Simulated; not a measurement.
Single-point calculation of LiGe12

- system: LiGe12 (defect cell, 13 atoms in the cell)
- method: DFT PBE, scalar-relativistic, plane waves, PAW, PAW set soft_1, no spin polarisation

The structure derives from an entry of the Crystallography Open Database. Figures and captions count atoms from 1; the log counts them from 0 in places.

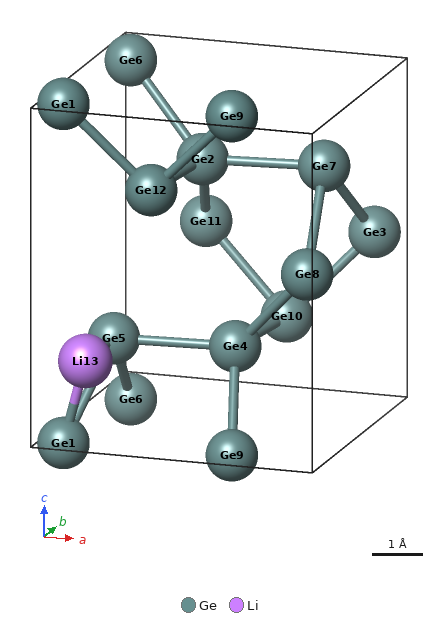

*The structure as given in the input (ball-and-stick view of the cell of the calculation, seen slightly off an axis; atoms are numbered from 1 in the order of the input).*

The input
```yaml
crystal:
  lattice:
    - [6.0209108791, 0.0, 0.0]
    - [0.0, 6.0209108791, 0.0]
    - [0.0, 0.0, 7.1306845632]
  atoms:
    - { symbol: Ge, position: [0.0870898561, 0.0870898561, 0.0] }
    - { symbol: Ge, position: [0.4129101439, 0.5870898561, 0.75] }
    - { symbol: Ge, position: [0.9129101439, 0.9129101439, 0.5] }
    - { symbol: Ge, position: [0.5870898561, 0.4129101439, 0.25] }
    - { symbol: Ge, position: [0.1705470826, 0.3704075755, 0.2517379997] }
    - { symbol: Ge, position: [0.1295924245, 0.6705470826, 0.0017379997] }
    - { symbol: Ge, position: [0.8294529174, 0.6295924245, 0.7517379997] }
    - { symbol: Ge, position: [0.8704075755, 0.3294529174, 0.5017379997] }
    - { symbol: Ge, position: [0.6705470826, 0.1295924245, 0.9982620003] }
    - { symbol: Ge, position: [0.6295924245, 0.8294529174, 0.2482620003] }
    - { symbol: Ge, position: [0.3294529174, 0.8704075755, 0.4982620003] }
    - { symbol: Ge, position: [0.3704075755, 0.1705470826, 0.7482620003] }
    - { symbol: Li, position: [0.1705470826, 0.0704075755, 0.2517379997] }
basis:
  ecutwfc: 420
kpoints:
  mp_grid: { grid: [4, 4, 4] }
hamiltonian:
  xc: pbe
  pseudopotentials: { kind: paw, paw: { folder: soft_1 } }
scf:
  occupations: { method: gaussian, width: 0.05 }
output:
  forces: true
  stress: true
  eigenvalues: true
  write_density: true
  write_potential: true
  elf: true
  volumetric_format: npy
```

Hardware: 4 threads of Intel Xeon (Sapphire Rapids), 32 GiB of memory available, shared host.

Launch command:
```bash
dft run input.yaml --threads 4 --pin off --max-ram 8192MiB --backend cpu --events-out ev --progress --plain --runs-dir out
```

Output
```
Engine: dft, x86_64-unknown-linux-gnu
Pseudopotentials: kind: paw
Pseudopotential: Ge, paw, valence charge 14, recommended cutoff 420 eV (normal), [file]
Pseudopotential: Li, paw, valence charge 3, recommended cutoff 420 eV (normal), [file]
Functional definition: PBE
  parameter kappa = 0.804
  parameter beta = 0.06672455060314922
  exchange = pbe_x(kappa = kappa, mu = beta*pi^2/3)
  correlation = pbe_c(beta = beta)
Crystal: 13 atoms, lattice volume = 258.497 Å³
Basis set: ecut = 420 eV, 5067 PW (Γ), exchange–correlation on 90×90×96 points (8 copies of the dense FFT grid, shifted against one another)
Bands: 103, of which v1, the nominal top of the filled ones, is band 86 counted from 1 (85 counted from 0)
Symmetry: 1 space group operations
Space group: P1 (ITA 1), of the structure as read, at distance tolerance 6.4e-5 Å
k-points: 36 of 64 (time reversal used)
Non-local potential: Ge, projectors of the file, l = 0: 2, l = 1: 2, l = 2: 3, l = 3: 1
Non-local potential: Li, projectors of the file, l = 0: 3, l = 1: 2, l = 2: 1
PAW form: soft (Blöchl's): semilocal exchange-correlation on the pseudo side does not see the compensation charge
PAW one-centre angular grid: Ge, 590 points (default); XC on 64 Gauss nodes
PAW one-centre angular grid: Li, 110 points (default); XC on 96 Gauss nodes
Initial density: superposition of atomic densities (chi_scale 0.1, normalization cell, long waves kept (reshape's long-wave potential 0.04 eV rms))
Initial wavefunctions: pseudopotential atomic-orbital guess
Functional: x = pbe(κ = 0.804, μ = 0.2195149727645171), c = pbe(β = 0.06672455060314922)
SCF iter   1: F=—  HF=-51741.843829 eV  |F-HF|=—  |Δ(HF+E_count)|=         —  Δρ=3.97e-2  dr2=9.72e0  ethr=3.10e-3  ⟨swp⟩=5.9  Hψ=13025  notcnv=0  defer=13
preconditioner: auto → Kerker (q_TF=auto, 2.547 Å⁻¹)  [metal: Δε(μ)=0.004 eV  Ē_g=21.967 eV  σ=0.050 eV  W_gap=0.04  n_scr=80 (ndim 8)  ℏωp=30.0 eV  f_vac=0.000  D(μ)=5.04/eV (n_scr^D=28)]
SCF iter   2: F=—  HF=-51740.449936 eV  |F-HF|=—  |Δ(HF+E_count)|=    1.39e0  Δρ=2.47e-2  dr2=3.95e0  ethr=3.10e-3  ⟨swp⟩=2.0  Hψ=4551  notcnv=0  defer=391
SCF iter   3: F=—  HF=-51739.712404 eV  |F-HF|=—  |Δ(HF+E_count)|=   7.38e-1  Δρ=5.72e-3  dr2=2.04e-1  ethr=2.31e-3  ⟨swp⟩=2.7  Hψ=6642  notcnv=0  defer=391
SCF iter   4: F=—  HF=-51739.662664 eV  |F-HF|=—  |Δ(HF+E_count)|=   4.97e-2  Δρ=3.20e-3  dr2=5.15e-2  ethr=1.19e-4  ⟨swp⟩=2.2  Hψ=7104  notcnv=0  defer=381
SCF iter   5: F=—  HF=-51739.655312 eV  |F-HF|=—  |Δ(HF+E_count)|=   7.35e-3  Δρ=1.06e-3  dr2=4.87e-3  ethr=3.01e-5  ⟨swp⟩=2.0  Hψ=6651  notcnv=0  defer=381
SCF iter   6: F=—  HF=-51739.655910 eV  |F-HF|=—  |Δ(HF+E_count)|=   5.98e-4  Δρ=4.22e-4  dr2=8.49e-4  ethr=2.85e-6  ⟨swp⟩=2.0  Hψ=6411  notcnv=0  defer=381
SCF iter   7: F=—  HF=-51739.655984 eV  |F-HF|=—  |Δ(HF+E_count)|=   7.44e-5  Δρ=1.80e-4  dr2=1.19e-4  ethr=4.96e-7  ⟨swp⟩=2.0  Hψ=6433  notcnv=0  defer=381
SCF iter   8: F=—  HF=-51739.655903 eV  |F-HF|=—  |Δ(HF+E_count)|=   8.07e-5  Δρ=8.33e-5  dr2=3.22e-5  ethr=6.99e-8  ⟨swp⟩=2.0  Hψ=6377  notcnv=0  defer=381
SCF iter   9: F=—  HF=-51739.656073 eV  |F-HF|=—  |Δ(HF+E_count)|=   1.69e-4  Δρ=3.13e-5  dr2=6.05e-6  ethr=1.88e-8  ⟨swp⟩=2.0  Hψ=6602  notcnv=0  defer=381
SCF iter  10: F=—  HF=-51739.656073 eV  |F-HF|=—  |Δ(HF+E_count)|=   3.48e-7  Δρ=1.05e-5  dr2=4.59e-7  ethr=3.54e-9  ⟨swp⟩=2.0  Hψ=6413  notcnv=0  defer=381
SCF iter  11: F=-51739.656073 eV  HF=-51739.656073 eV  |F-HF|=7.03e-8  |Δ(HF+E_count)|=   5.27e-8  Δρ=3.52e-6  dr2=5.58e-8  ethr=5.85e-11  ⟨swp⟩=13.7  Hψ=26132  notcnv=0
SCF 1 converged in 11 iterations: F = -51739.656073 eV  dr2 = 5.58e-8
  greatest PAW one-centre occupation: 1.001 electrons in one spin orbital (limit 2), on the Li atom at site 12 (counted from 0), in its partial waves of l = 0
```

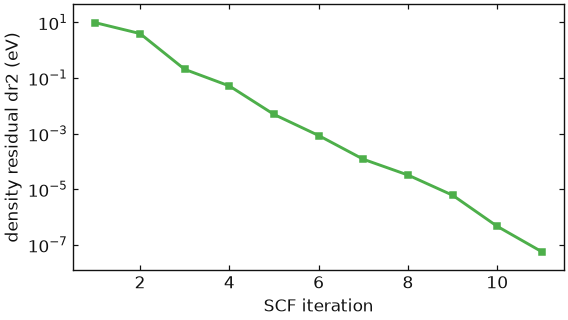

*Convergence of the self-consistent field: density residual dr2 against the SCF iteration.*

The residual falls at every step.

```
SCF converged after 11 iterations
Free energy (F): -51739.656073 eV
Harris-Foulkes:  -51739.656073 eV  (|F-HF|=7.03e-8)
Internal energy: -51739.648819 eV  (E = F + TS)
E sigma→0 (E₀):  -51739.652446 eV
Entropy (-TS):   -0.007254 eV (-0.558 meV/atom)
Fermi energy:    9.701815 eV
--- Per-component energies (eV) ---
  E_band       = -1716.228849
  E_kinetic    = 1133.654796
  E_local      = -25618.012495  (includes V_loc(G=0)·N_el)
  E_nonlocal   = 2577.731042
  E_hartree    = 12233.061691
  E_xc         = -873.152106
  E_vxc        = -797.704993  (∫ρ·V_xc dr)
  E_paw        = -24163.375513  (= ΣΔE_a)
  E_vpaw       = -3478.030313  (= ΣTr[D̂ρ^β])
  E_aug_tail   = 0.000432  (compensation charges beyond the density's cutoff)
  E_ewald      = -17029.556666
  E_smearing   = -0.007254  (= −TS)
  E_closure    = -0.000000  (closes the sum)
  Σ components = -51739.656073   (vs F -51739.656073, Δ=0.00e0)
--- Forces (eV/Å), atoms counted from 1 ---
  atom   1  Ge    -1.50209059     0.57286522    -5.32333296
  atom   2  Ge    -0.04762341     0.08679304    -0.02175022
  atom   3  Ge    -0.45423842    -0.15061352     0.32047585
  atom   4  Ge     0.20129430    -0.03118535    -0.04885906
  atom   5  Ge    -0.07033674     6.58959553    -0.24288668
  atom   6  Ge     0.06988735    -0.15430371     0.10120316
  atom   7  Ge     0.09451524     0.04908835     0.08762076
  atom   8  Ge    -0.11479280    -0.02248336     0.11343408
  atom   9  Ge    -0.01312841     0.02161382    -0.16096149
  atom  10  Ge     0.03199345    -0.01915569    -0.17571619
  atom  11  Ge     0.46763622    -0.50657840     0.79879756
  atom  12  Ge    -0.07129220    -0.04850936    -0.02449115
  atom  13  Li     1.40820106    -6.38713308     4.57646647
  max |Σ_I F_I| component: 2.51e-5 eV/Å
--- Stress (GPa, compression-positive) ---
        2.608979      -0.213532       1.818229
       -0.213531       9.088410      -0.352723
        1.818229      -0.352724       8.395593
  P = ⅓ Tr σ = 6.6977 GPa (66.977 kbar)
--- Band table (eV; the first three rows and the last of 36) ---
  k-point 0: bands = ["-37.6738", "-15.5718", "-15.5563", "-15.4997", "-15.4924", "-15.4568", "-15.4350", "-15.4224", "-15.4184", "-15.4090", "-15.4038", "-15.3991", "-15.3893", "-15.3824", "-15.3766", "-15.3671", "-15.3654", "-15.3598", "-15.3544", "-15.3463", "-15.3396", "-15.3348", "-15.3226", "-15.3208", "-15.3149", "-15.3094", "-15.3039", "-15.3024", "-15.2911", "-15.2865", "-15.2795", "-15.2761", "-15.2675", "-15.2652", "-15.2607", "-15.2525", "-15.2415", "-15.2405", "-15.2389", "-15.2349", "-15.2286", "-15.2205", "-15.2151", "-15.2124", "-15.2028", "-15.1962", "-15.1936", "-15.1880", "-15.1850", "-15.1781", "-15.1659", "-15.1599", "-15.1529", "-15.1499", "-15.1426", "-15.1372", "-15.1292", "-15.1261", "-15.1026", "-15.0997", "-15.0864", "-3.3634", "-1.2156", "-1.0620", "-0.2742", "0.3151", "0.3896", "0.3969", "2.4991", "2.8687", "2.9422", "3.0805", "3.4608", "5.0033", "5.2600", "5.3081", "5.4164", "5.7250", "6.1350", "6.1504", "7.1063", "7.7818", "7.8711", "7.9294", "8.3171", "9.8546", "10.2727", "10.3885", "11.0898", "11.9862", "12.0959", "12.3150", "12.4558", "12.8122", "12.8489", "13.2119", "13.4100", "14.3826", "14.5562", "14.8453", "15.0123", "15.2723", "15.4732"]
  k-point 1: bands = ["-37.6738", "-15.5718", "-15.5563", "-15.4997", "-15.4926", "-15.4565", "-15.4371", "-15.4213", "-15.4180", "-15.4073", "-15.4041", "-15.4001", "-15.3896", "-15.3828", "-15.3774", "-15.3675", "-15.3605", "-15.3599", "-15.3538", "-15.3458", "-15.3376", "-15.3356", "-15.3245", "-15.3205", "-15.3163", "-15.3093", "-15.3046", "-15.2999", "-15.2937", "-15.2865", "-15.2811", "-15.2765", "-15.2683", "-15.2663", "-15.2586", "-15.2530", "-15.2428", "-15.2415", "-15.2390", "-15.2334", "-15.2275", "-15.2235", "-15.2151", "-15.2113", "-15.2035", "-15.1956", "-15.1925", "-15.1855", "-15.1838", "-15.1796", "-15.1658", "-15.1617", "-15.1535", "-15.1504", "-15.1424", "-15.1360", "-15.1306", "-15.1228", "-15.1039", "-15.0992", "-15.0867", "-3.2090", "-2.0327", "-0.3494", "-0.1883", "0.0555", "0.4119", "0.9217", "1.9750", "2.5098", "3.1027", "3.3270", "3.4200", "4.5049", "4.6941", "5.7681", "5.9464", "6.3048", "6.5463", "6.6189", "6.7844", "7.4615", "7.6921", "7.8528", "8.0287", "10.1796", "10.6574", "10.7041", "11.0032", "11.2020", "11.3105", "11.4369", "11.7769", "12.5292", "13.2662", "13.9552", "14.0990", "14.3899", "14.7014", "14.7928", "14.8870", "15.0050", "15.2282"]
  k-point 2: bands = ["-37.6738", "-15.5719", "-15.5563", "-15.4997", "-15.4929", "-15.4562", "-15.4388", "-15.4205", "-15.4173", "-15.4060", "-15.4040", "-15.4012", "-15.3896", "-15.3830", "-15.3794", "-15.3650", "-15.3603", "-15.3561", "-15.3540", "-15.3471", "-15.3371", "-15.3334", "-15.3250", "-15.3225", "-15.3172", "-15.3084", "-15.3052", "-15.2976", "-15.2942", "-15.2876", "-15.2842", "-15.2787", "-15.2683", "-15.2640", "-15.2555", "-15.2548", "-15.2472", "-15.2426", "-15.2379", "-15.2318", "-15.2267", "-15.2250", "-15.2164", "-15.2080", "-15.2040", "-15.1977", "-15.1906", "-15.1850", "-15.1826", "-15.1783", "-15.1654", "-15.1645", "-15.1541", "-15.1507", "-15.1426", "-15.1335", "-15.1327", "-15.1201", "-15.1052", "-15.0990", "-15.0869", "-2.7741", "-2.7333", "-0.2333", "-0.0567", "0.2956", "0.3140", "1.3682", "1.4469", "2.6284", "2.7811", "3.3747", "3.4008", "4.4076", "4.4332", "5.8677", "5.9775", "6.7283", "6.8156", "6.9660", "6.9969", "7.6444", "7.7258", "7.8881", "8.0753", "9.2177", "9.5609", "10.2752", "10.4307", "11.6104", "11.9462", "12.0520", "12.1459", "12.8211", "13.0948", "13.3260", "13.3831", "14.1813", "14.2184", "14.3537", "14.3932", "15.5568", "15.6523"]
  k-point 35: bands = ["-37.6738", "-15.5681", "-15.5646", "-15.4996", "-15.4613", "-15.4575", "-15.4435", "-15.4342", "-15.4249", "-15.4006", "-15.3959", "-15.3934", "-15.3882", "-15.3757", "-15.3729", "-15.3665", "-15.3609", "-15.3529", "-15.3472", "-15.3426", "-15.3358", "-15.3288", "-15.3219", "-15.3177", "-15.3158", "-15.3110", "-15.3022", "-15.3006", "-15.2959", "-15.2896", "-15.2844", "-15.2785", "-15.2702", "-15.2622", "-15.2574", "-15.2499", "-15.2489", "-15.2405", "-15.2321", "-15.2286", "-15.2228", "-15.2184", "-15.2162", "-15.2099", "-15.2001", "-15.1977", "-15.1937", "-15.1875", "-15.1853", "-15.1791", "-15.1752", "-15.1632", "-15.1617", "-15.1504", "-15.1456", "-15.1415", "-15.1364", "-15.1269", "-15.1165", "-15.1126", "-15.0998", "-1.4724", "-1.3889", "-1.3309", "-1.2887", "-0.4143", "-0.3442", "-0.3088", "-0.2440", "3.9250", "4.0626", "4.2281", "4.2577", "5.9717", "6.2018", "6.2496", "6.2717", "7.1052", "7.3459", "7.4674", "7.5231", "7.6093", "7.8154", "7.8679", "7.8939", "9.5428", "9.9574", "10.0013", "10.0757", "10.5061", "10.6554", "10.7503", "10.7814", "12.2816", "12.4130", "12.6295", "12.6647", "13.6104", "13.8235", "13.9771", "14.0164", "14.4905", "14.6820"]
```

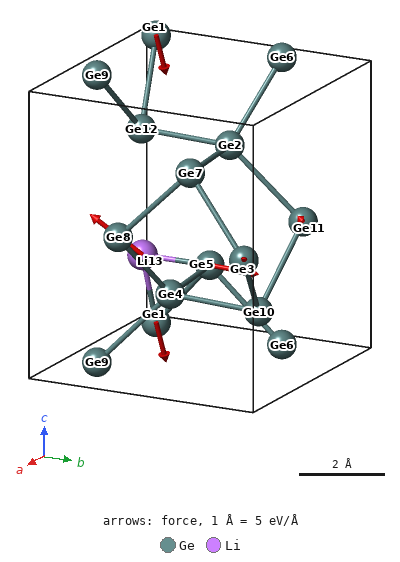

*Forces on the atoms as red arrows (ball-and-stick view of the cell of the calculation, seen at an oblique angle; atoms are numbered from 1 in the order of the input); the smallest are left out.*

The largest act on Li13 (7.98 eV/Å); Ge5 (6.59 eV/Å); Ge1 (5.56 eV/Å). The geometry is not a stationary point of this energy.

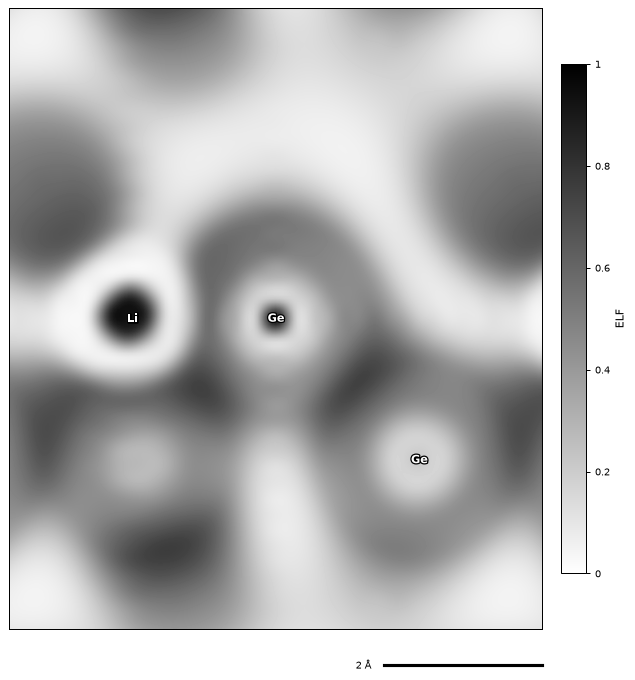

*Electron localisation function on the (100) plane of the calculation cell.*

The section cuts through Ge and Li sites. Li–Ge (1.81 Å): the ELF is about 0.55 at the midpoint; no shared electron pair. Ge–Ge (2.55 Å): the ELF peaks at about 0.75 between the atoms (a covalent bond). The strong features right at Ge and Li lie inside the PAW spheres (semicore, d or f shells) and say nothing about bonding. In a PAW calculation such maps are meaningful between the atoms, not at the nuclei.

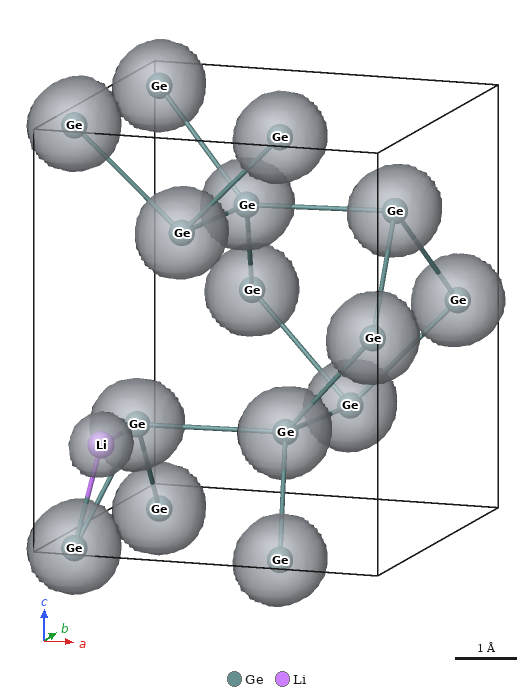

*Isosurface of the valence electron density at 0.8 e/Å³ (grey), seen slightly off an axis. Sticks mark near contacts. The outline is the calculation cell.*

At this value the density breaks into separate islands; it holds about 70 % of the electrons treated as valence (semicore included). It is pinched off along the Li–Ge (1.81 Å), Ge–Ge (2.52 Å) and Li–Ge (1.87 Å) contacts. On the grid the lowest density along these lines, outside the cores, is 0.54 e/Å³ (Li–Ge, 1.81 Å), 0.44 e/Å³ (Ge–Ge, 2.52 Å) and 0.53 e/Å³ (Li–Ge, 1.87 Å).

Key numbers

```csv
quantity,value
outcome,converged
electrons treated,171
free energy,−51739.6561 eV
Fermi energy,9.702 eV
gap on the k-point mesh,none (metallic)
pressure,6.70 GPa
largest force (length of the vector),7.983 eV/Å
wall time,24 s (CPU time 95 s)
peak memory,1.3 GiB
```
